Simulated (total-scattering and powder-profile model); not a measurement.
# Distances between atoms in Mg₃Sb₂: the function G(r)

Mg₃Sb₂ (space group P3̄m1, No. 164), with a = 4.582 Å and c = 7.244 Å. Total scattering of X-rays by this structure would give the G(r) below, computed and cut at Q = 18 Å⁻¹.

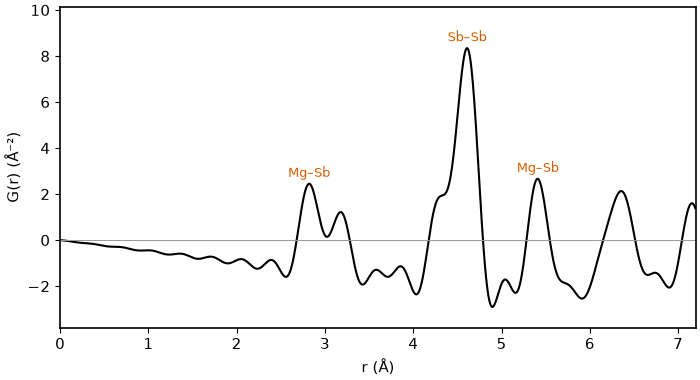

The first peak, at 2.82 Å, comes from Mg–Sb pairs: in the structure Mg has on average 2.7 Sb neighbours at 2.82 to 2.86 Å. Mg–Sb pairs at 3.15 Å lie under the same peak or beside it. Next come Mg–Mg pairs at 3.25 Å. Below the first distance there are no pairs, so G(r) falls along −4πρ₀r, here with ρ₀ = 0.038 atoms/Å³; the ripples on that line and between the peaks come from the cut at Q = 18 Å⁻¹. With X-rays a pair counts by the product of its electrons: Sb–Sb weighs 18 times as much as Mg–Mg.

| pair | distance (Å) | neighbours per first atom |
| --- | --- | --- |
| Mg–Sb | 2.82 to 2.86 | 2.7 |
| Mg–Sb | 3.15 | 2 |
| Mg–Mg | 3.25 | 2 |
| Mg–Mg | 3.77 | 4 |
| Sb–Sb | 4.31 | 3 |
| Mg–Sb | 4.38 | 0.7 |
| Mg–Mg | 4.58 | 6 |
